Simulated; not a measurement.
This input was run:

```
crystal:
  lattice:
    - [3.2024995627, 0.0, 0.0]
    - [0.0, 3.2024995627, 0.0]
    - [0.0, 0.0, 25.4948902235]
  atoms:
    - { symbol: Si, position: [0.0, 0.0, 0.3334001412] }
    - { symbol: W, position: [0.5, 0.5, 0.3841362679] }
    - { symbol: Si, position: [0.0, 0.0, 0.4348723945] }
    - { symbol: Si, position: [0.5, 0.5, 0.4844341096] }
    - { symbol: W, position: [0.0, 0.0, 0.534859118] }
    - { symbol: Si, position: [0.5, 0.5, 0.5841633353] }
    - { symbol: Co, position: [0.5, 1.0, 0.6651904013], spin: 3.0 }
basis:
  ecutwfc: 420
kpoints:
  mp_grid: { grid: [9, 9, 1] }
hamiltonian:
  xc: pbesol
scf:
  occupations: { method: gaussian, width: 0.1 }
output:
  forces: true
  stress: true
  eigenvalues: true
  populations: true
  write_density: true
  write_potential: true
  elf: true
  volumetric_format: npy
magnetization:
  spin_polarized: true
efield:
  axis: 3
  dipole_correction: true
  ramp_width: 0.04
```

Run as:
```bash
dft run input.yaml --threads 1 --pin off --max-ram 2560MiB --backend cpu --events-out ev --progress --plain --runs-dir out
```

What does the potential across the slab give for the work function?

The work function is 4.41 eV at the right face and 4.55 eV at the left. The vacuum levels differ by 0.14 eV, so the slab carries a dipole along its normal. The outermost atoms are 8.5 Å apart, which leaves 17.0 Å of vacuum in a cell 25.5 Å high.

The atoms aren't at rest in this cell (largest force 2.2 eV/Å), so the relaxed material can differ. Spin-orbit coupling is left out, which matters for W.

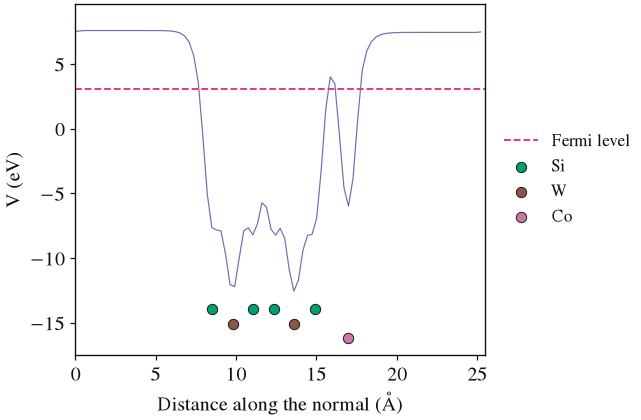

Plane-averaged electrostatic potential energy of an electron across the slab; circles at the bottom mark the heights of the atoms.

Cost: the PBEsol single point behind this (7 atoms in its input) took 2.2 min (wall time) on one thread of AMD EPYC 7R43 (Zen 3), with a peak memory of 0.76 GiB. The host was shared with other jobs. The program was a development build.
